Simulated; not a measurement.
**C₂H₁₂BNSi₂: Born-Oppenheimer dynamics**

What does C₂H₁₂BNSi₂ do in its first 10 fs with a Nosé-Hoover thermostat, with the temperature set to 1000 K?

Method: BLYP/def2-SVP with D4 dispersion; program: unnamed code, Gaussian basis.

1 further run of the same task is left out (it didn't finish). Runs told in other sessions of the task aren't counted.

### 1 The relaxed structure

The geometry comes from an earlier relaxation with PBE0-D4 in a triple-zeta def2 set; it is a stationary point, not always the lowest conformer.

SMILES `BN([SiH2]C)[SiH2]C`, 18 atoms, charge 0, spin multiplicity 1.

Atoms are counted from 1 here; the program's logs count them from 0.

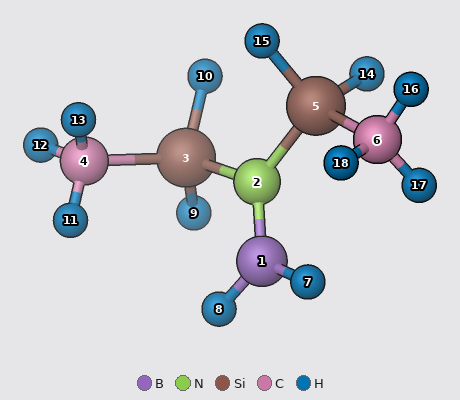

The geometry (boron purple, nitrogen green, silicon brown, carbon pink, hydrogen blue); atoms are numbered from 1 in the order of the file.

Geometry (Å):

```xyz
18
charge 0, multiplicity 1
B    -0.2572   -1.6747   -0.1368
N     0.2037   -0.3920    0.2035
Si    1.7241    0.1359   -0.5098
C     1.5224    0.5209   -2.3192
Si   -0.6558    0.7120    1.2650
C    -2.3401    0.0815    1.7344
H    -1.2953   -2.0959    0.2894
H     0.4046   -2.3592   -0.8729
H     2.7507   -0.9177   -0.3064
H     2.1374    1.3590    0.2340
H     1.2002   -0.3679   -2.8667
H     2.4675    0.8628   -2.7490
H     0.7761    1.3051   -2.4666
H     0.1694    0.9413    2.4824
H    -0.7703    2.0177    0.5559
H    -2.8341    0.8253    2.3656
H    -2.2772   -0.8533    2.2944
H    -2.9636   -0.0891    0.8546
```

### 2 Dynamics

in.yaml reads:

```yaml
crystal:
  periodic: [false, false, false]
  atoms:
    - {symbol: B, position_ang: [-0.257181, -1.674680, -0.136826]}
    - {symbol: N, position_ang: [0.203704, -0.392022, 0.203491]}
    - {symbol: Si, position_ang: [1.724127, 0.135907, -0.509767]}
    - {symbol: C, position_ang: [1.522375, 0.520880, -2.319153]}
    - {symbol: Si, position_ang: [-0.655813, 0.712005, 1.265004]}
    - {symbol: C, position_ang: [-2.340077, 0.081464, 1.734378]}
    - {symbol: H, position_ang: [-1.295258, -2.095918, 0.289445]}
    - {symbol: H, position_ang: [0.404551, -2.359213, -0.872948]}
    - {symbol: H, position_ang: [2.750651, -0.917700, -0.306359]}
    - {symbol: H, position_ang: [2.137438, 1.358957, 0.234022]}
    - {symbol: H, position_ang: [1.200196, -0.367910, -2.866745]}
    - {symbol: H, position_ang: [2.467465, 0.862778, -2.748974]}
    - {symbol: H, position_ang: [0.776095, 1.305095, -2.466568]}
    - {symbol: H, position_ang: [0.169420, 0.941338, 2.482389]}
    - {symbol: H, position_ang: [-0.770308, 2.017677, 0.555866]}
    - {symbol: H, position_ang: [-2.834104, 0.825337, 2.365569]}
    - {symbol: H, position_ang: [-2.277157, -0.853273, 2.294427]}
    - {symbol: H, position_ang: [-2.963627, -0.089119, 0.854552]}
basis:
  gaussian: {orbitals: def2-SVP}
hamiltonian: {xc: {name: BLYP}, dispersion: d4}
md: {timestep: 0.5 fs, n_steps: 20, ensemble: nvt_nose_hoover, temperature: 1000, initial_velocities: maxwell_boltzmann, seed: 438}
```

The run is started by

```console
$ dft run in.yaml --threads 4 --pin off --events-out ev --progress --plain --max-ram 11315MiB
```

The program printed:

```text
Functional definition: BLYP
  name "BLYP"
  cite "Becke, Phys. Rev. A 38, 3098 (1988) doi:10.1103/PhysRevA.38.3098"
  cite "Lee, Yang & Parr, Phys. Rev. B 37, 785 (1988) doi:10.1103/PhysRevB.37.785"
  parameter beta = 0.0042
  parameter a = 0.04918
  parameter b = 0.132
  parameter c = 0.2533
  parameter d = 0.349
  exchange = b88_x(beta = beta)
  correlation = lyp_c(a = a, b = b, c = c, d = d)
1730 factors; their error is unknown
mean field evaluation 1: about -20161.2652 eV, gradient 9.4e1 eV
mean field evaluation 2: about -20117.4456 eV, gradient 1.5e2 eV
mean field evaluation 4: about -20181.5783 eV, gradient 1.4e1 eV
mean field evaluation 8: about -20182.0696 eV, gradient 1.5e-1 eV
mean field evaluation 16: about -20181.9708 eV, gradient 4.7e-4 eV
mean field -20181.97079275 eV, -741.6737468024 hartree, gradient 2.8e-5 eV, S^2 0.000000; 0 other end points of the search recorded, 0 dependent functions left out
the calculation of the forces begins
reference -20181.97122676 eV, -741.6737627521 hartree; 32, 32 occupied and 120, 120 virtual orbitals, 1730 factors
md step     0: t =     0.00 fs  T =  1000.0 K  F+E_penalty+E_count = -20182.94664718 eV  E_kin = 2.068160 eV  conserved = -20180.87848719 eV  (29 SCF iters)
these checks for a lower state are left out or cut short: starts, cluster_reference, orbital_swaps, neighbouring_geometries, increment
1730 factors; their error is unknown
mean field -20181.93505810 eV, -741.6724335782 hartree, gradient 1.1e-5 eV, S^2 0.000000; 0 other end points of the search recorded, 0 dependent functions left out
the calculation of the forces begins
reference -20181.93549132 eV, -741.6724494990 hartree; 32, 32 occupied and 120, 120 virtual orbitals, 1730 factors
md step     1: t =     0.50 fs  T =   983.5 K  F+E_penalty+E_count = -20182.91171703 eV  E_kin = 2.034102 eV  conserved = -20180.87761501 eV  (31 SCF iters, 3 dispersion substeps)
these checks for a lower state are left out or cut short: starts, cluster_reference, orbital_swaps, neighbouring_geometries, increment
1730 factors; their error is unknown
mean field evaluation 32: about -20181.8426 eV, gradient 1.1e-5 eV
mean field -20181.84259743 eV, -741.6690357113 hartree, gradient 1.1e-5 eV, S^2 0.000000; 0 other end points of the search recorded, 0 dependent functions left out
the calculation of the forces begins
reference -20181.84302993 eV, -741.6690516055 hartree; 32, 32 occupied and 120, 120 virtual orbitals, 1730 factors
md step     2: t =     1.00 fs  T =   940.0 K  F+E_penalty+E_count = -20182.82000102 eV  E_kin = 1.944000 eV  conserved = -20180.87600325 eV  (31 SCF iters, 3 dispersion substeps)
[... from here on, the SCF cycles and remarks between the steps are left out ...]
md step     3: t =     1.50 fs  T =   880.7 K  F+E_penalty+E_count = -20182.69559936 eV  E_kin = 1.821342 eV  conserved = -20180.87426720 eV  (31 SCF iters, 3 dispersion substeps)
md step     4: t =     2.00 fs  T =   818.1 K  F+E_penalty+E_count = -20182.56487130 eV  E_kin = 1.691941 eV  conserved = -20180.87295800 eV  (31 SCF iters, 3 dispersion substeps)
md step     5: t =     2.50 fs  T =   761.9 K  F+E_penalty+E_count = -20182.44798690 eV  E_kin = 1.575692 eV  conserved = -20180.87235442 eV  (31 SCF iters, 3 dispersion substeps)
md step     6: t =     3.00 fs  T =   716.7 K  F+E_penalty+E_count = -20182.35453137 eV  E_kin = 1.482232 eV  conserved = -20180.87240578 eV  (31 SCF iters, 3 dispersion substeps)
md step     7: t =     3.50 fs  T =   682.4 K  F+E_penalty+E_count = -20182.28404908 eV  E_kin = 1.411374 eV  conserved = -20180.87284684 eV  (31 SCF iters, 3 dispersion substeps)
md step     8: t =     4.00 fs  T =   656.0 K  F+E_penalty+E_count = -20182.22990157 eV  E_kin = 1.356774 eV  conserved = -20180.87338370 eV  (31 SCF iters, 3 dispersion substeps)
md step     9: t =     4.50 fs  T =   633.5 K  F+E_penalty+E_count = -20182.18369452 eV  E_kin = 1.310223 eV  conserved = -20180.87383167 eV  (31 SCF iters, 3 dispersion substeps)
md step    10: t =     5.00 fs  T =   611.4 K  F+E_penalty+E_count = -20182.13820539 eV  E_kin = 1.264548 eV  conserved = -20180.87414203 eV  (31 SCF iters, 3 dispersion substeps)
md step    11: t =     5.50 fs  T =   587.3 K  F+E_penalty+E_count = -20182.08832427 eV  E_kin = 1.214606 eV  conserved = -20180.87434702 eV  (31 SCF iters, 3 dispersion substeps)
md step    12: t =     6.00 fs  T =   559.5 K  F+E_penalty+E_count = -20182.03079878 eV  E_kin = 1.157121 eV  conserved = -20180.87446810 eV  (31 SCF iters, 3 dispersion substeps)
md step    13: t =     6.50 fs  T =   527.3 K  F+E_penalty+E_count = -20181.96409496 eV  E_kin = 1.090618 eV  conserved = -20180.87444522 eV  (31 SCF iters, 3 dispersion substeps)
md step    14: t =     7.00 fs  T =   491.4 K  F+E_penalty+E_count = -20181.88936640 eV  E_kin = 1.016390 eV  conserved = -20180.87413679 eV  (31 SCF iters, 3 dispersion substeps)
md step    15: t =     7.50 fs  T =   454.7 K  F+E_penalty+E_count = -20181.81242525 eV  E_kin = 0.940349 eV  conserved = -20180.87344019 eV  (31 SCF iters, 3 dispersion substeps)
md step    16: t =     8.00 fs  T =   422.6 K  F+E_penalty+E_count = -20181.74493112 eV  E_kin = 0.874027 eV  conserved = -20180.87248108 eV  (31 SCF iters, 3 dispersion substeps)
md step    17: t =     8.50 fs  T =   402.4 K  F+E_penalty+E_count = -20181.70205649 eV  E_kin = 0.832148 eV  conserved = -20180.87171090 eV  (31 SCF iters, 3 dispersion substeps)
md step    18: t =     9.00 fs  T =   399.4 K  F+E_penalty+E_count = -20181.69555993 eV  E_kin = 0.825928 eV  conserved = -20180.87167808 eV  (30 SCF iters, 3 dispersion substeps)
md step    19: t =     9.50 fs  T =   413.7 K  F+E_penalty+E_count = -20181.72580819 eV  E_kin = 0.855563 eV  conserved = -20180.87256392 eV  (31 SCF iters, 3 dispersion substeps)
these checks for a lower state are left out or cut short: starts, cluster_reference, orbital_swaps, neighbouring_geometries, increment
1730 factors; their error is unknown
mean field -20180.80436663 eV, -741.6308814333 hartree, gradient 1.2e-5 eV, S^2 0.000000; 0 other end points of the search recorded, 0 dependent functions left out
the calculation of the forces begins
reference -20180.80480348 eV, -741.6308974870 hartree; 32, 32 occupied and 120, 120 virtual orbitals, 1730 factors
1730 factors; their error is unknown
mean field evaluation 192: about -20180.8044 eV, gradient 5.2e-2 eV
mean field -20180.80436663 eV, -741.6308814333 hartree, gradient 1.3e-5 eV, S^2 0.000000; 1 other end points of the search recorded, 0 dependent functions left out
the calculation of the forces begins
reference -20180.80480348 eV, -741.6308974870 hartree; 32, 32 occupied and 120, 120 virtual orbitals, 1730 factors
md step    20: t =    10.00 fs  T =   439.0 K  F+E_penalty+E_count = -20181.77928328 eV  E_kin = 0.907951 eV  conserved = -20180.87396285 eV  (30 SCF iters, 3 dispersion substeps)
Total energy: -20181.77972013 eV, -741.6667250130 hartree
Atom 0 at    -0.351121    -1.652812    -0.134175 Å, force    -0.447460     0.409885     0.520275 eV/Å
Atom 1 at     0.225946    -0.373944     0.133577 Å, force    -1.468020    -1.061871     0.272619 eV/Å
Atom 2 at     1.820995     0.165862    -0.477209 Å, force    -0.023379    -1.444182     0.055542 eV/Å
Atom 3 at     1.480351     0.500183    -2.380492 Å, force    -1.519882    -0.951274     2.320054 eV/Å
Atom 4 at    -0.643845     0.678047     1.278179 Å, force     0.493673     1.425520    -0.450685 eV/Å
Atom 5 at    -2.439203     0.086644     1.747232 Å, force     2.435748    -0.420010     1.339755 eV/Å
Atom 6 at    -1.368000    -2.116538     0.442731 Å, force     0.599214     0.575755    -0.258805 eV/Å
Atom 7 at     0.110381    -2.364868    -0.951132 Å, force     0.579916    -0.569636    -0.652330 eV/Å
Atom 8 at     2.646009    -1.000810     0.271270 Å, force    -0.043711     1.124123    -1.284842 eV/Å
Atom 9 at     2.117807     1.444986     0.201707 Å, force     0.208636     0.325863     0.057037 eV/Å
Atom 10 at     1.094300    -0.425262    -2.860654 Å, force     0.083122     0.234311    -0.017330 eV/Å
Atom 11 at     2.244568     0.961817    -2.931334 Å, force     1.641565     0.779675    -1.134366 eV/Å
Atom 12 at     0.641649     1.239513    -2.245070 Å, force     0.239530    -0.369985    -0.271867 eV/Å
Atom 13 at     0.606943     1.083742     2.177519 Å, force    -1.462628    -0.357956     0.169909 eV/Å
Atom 14 at    -0.857532     1.939528     0.476850 Å, force    -0.009951     0.171233     0.120972 eV/Å
Atom 15 at    -3.007353     0.837373     2.334778 Å, force     0.034193    -0.314295    -0.086102 eV/Å
Atom 16 at    -2.199687    -0.867363     2.274375 Å, force    -0.584198     0.295079     0.614907 eV/Å
Atom 17 at    -2.915866    -0.293363     0.870239 Å, force    -0.756369     0.147766    -1.314743 eV/Å
Dipole moment:    -0.006736     0.197230    -0.047151 e Å
```

It took 49 s on 4 threads of Arm Neoverse V1, shared host.

### 3 Frames and traces

Step by step, with energies from the first frame:

| time (fs) | T (K) | potential (meV) | conserved (meV) | Si3–H9 (Å) |
| --- | --- | --- | --- | --- |
| 0.0 | 1000 | 0.0 | 0.00 | 1.485 |
| 0.5 | 984 | 34.9 | 0.87 | 1.466 |
| 1.0 | 940 | 126.6 | 2.48 | 1.449 |
| 1.5 | 881 | 251.0 | 4.22 | 1.436 |
| 2.0 | 818 | 381.8 | 5.53 | 1.426 |
| 2.5 | 762 | 498.7 | 6.13 | 1.422 |
| 3.0 | 717 | 592.1 | 6.08 | 1.422 |
| 3.5 | 682 | 662.6 | 5.64 | 1.426 |
| 4.0 | 656 | 716.7 | 5.10 | 1.436 |
| 4.5 | 634 | 763.0 | 4.66 | 1.449 |
| 5.0 | 611 | 808.4 | 4.35 | 1.465 |
| 5.5 | 587 | 858.3 | 4.14 | 1.483 |
| 6.0 | 559 | 915.8 | 4.02 | 1.503 |
| 6.5 | 527 | 982.6 | 4.04 | 1.522 |
| 7.0 | 491 | 1057.3 | 4.35 | 1.542 |
| 7.5 | 455 | 1134.2 | 5.05 | 1.560 |
| 8.0 | 423 | 1201.7 | 6.01 | 1.576 |
| 8.5 | 402 | 1244.6 | 6.78 | 1.590 |
| 9.0 | 399 | 1251.1 | 6.81 | 1.601 |
| 9.5 | 414 | 1220.8 | 5.92 | 1.609 |
| 10.0 | 439 | 1167.4 | 4.52 | 1.613 |

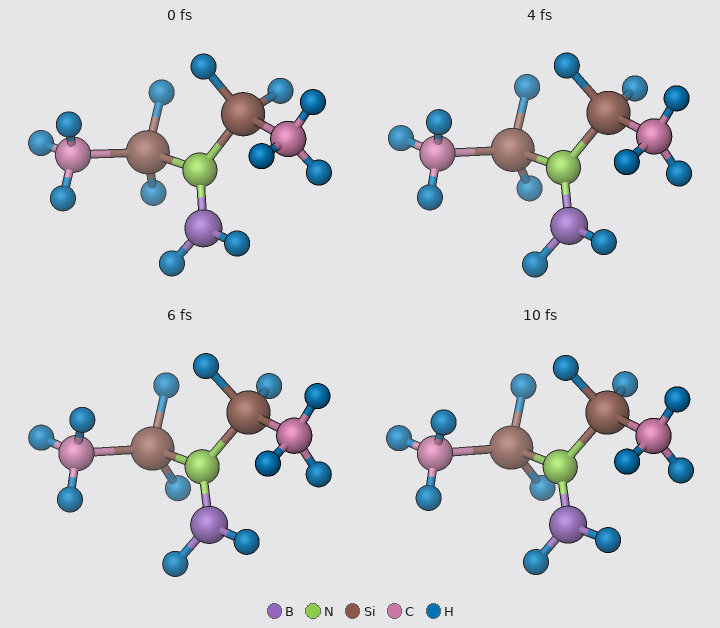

Four frames; sticks are those of the first frame.

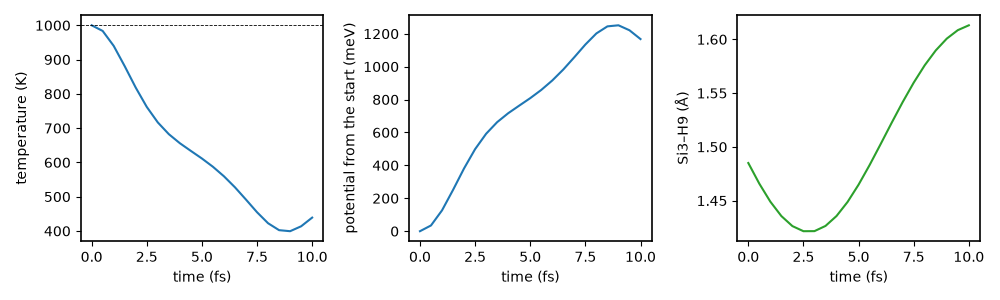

Temperature (the set value dashed), potential energy and the bond that swings most.

Positions (Å) and forces (eV/Å) at 10.0 fs:

```xyz
18

B    -0.351   -1.653   -0.134   -0.447    0.410    0.520
N     0.226   -0.374    0.134   -1.468   -1.062    0.273
Si    1.821    0.166   -0.477   -0.023   -1.444    0.056
C     1.480    0.500   -2.380   -1.520   -0.951    2.320
Si   -0.644    0.678    1.278    0.494    1.426   -0.451
C    -2.439    0.087    1.747    2.436   -0.420    1.340
H    -1.368   -2.117    0.443    0.599    0.576   -0.259
H     0.110   -2.365   -0.951    0.580   -0.570   -0.652
H     2.646   -1.001    0.271   -0.044    1.124   -1.285
H     2.118    1.445    0.202    0.209    0.326    0.057
H     1.094   -0.425   -2.861    0.083    0.234   -0.017
H     2.245    0.962   -2.931    1.642    0.780   -1.134
H     0.642    1.240   -2.245    0.240   -0.370   -0.272
H     0.607    1.084    2.178   -1.463   -0.358    0.170
H    -0.858    1.940    0.477   -0.010    0.171    0.121
H    -3.007    0.837    2.335    0.034   -0.314   -0.086
H    -2.200   -0.867    2.274   -0.584    0.295    0.615
H    -2.916   -0.293    0.870   -0.756    0.148   -1.315
```

### 4 What came out

```
                              quantity                          value
                                length             20 steps of 0.5 fs
     temperature, first and last frame                    1000, 439 K
              temperature, second half  mean 483 K, from 399 to 611 K
                swing of the potential                       1251 meV
largest change of the conserved energy                       6.81 meV
                       range of Si3–H9               1.422 to 1.613 Å
```

From 1000 K at the start the temperature swings between 399 and 1000 K: with 18 atoms it has no steady value yet; energy flows between kinetic and potential parts, and any thermostat adds or takes heat. The conserved energy moves by 6.81 meV, 0.5 % of the potential's swing, so the step is short enough for this stretch. Si3–H9 swings most, by 0.19 Å; no bond breaks. A run of 10 fs gives no averages.
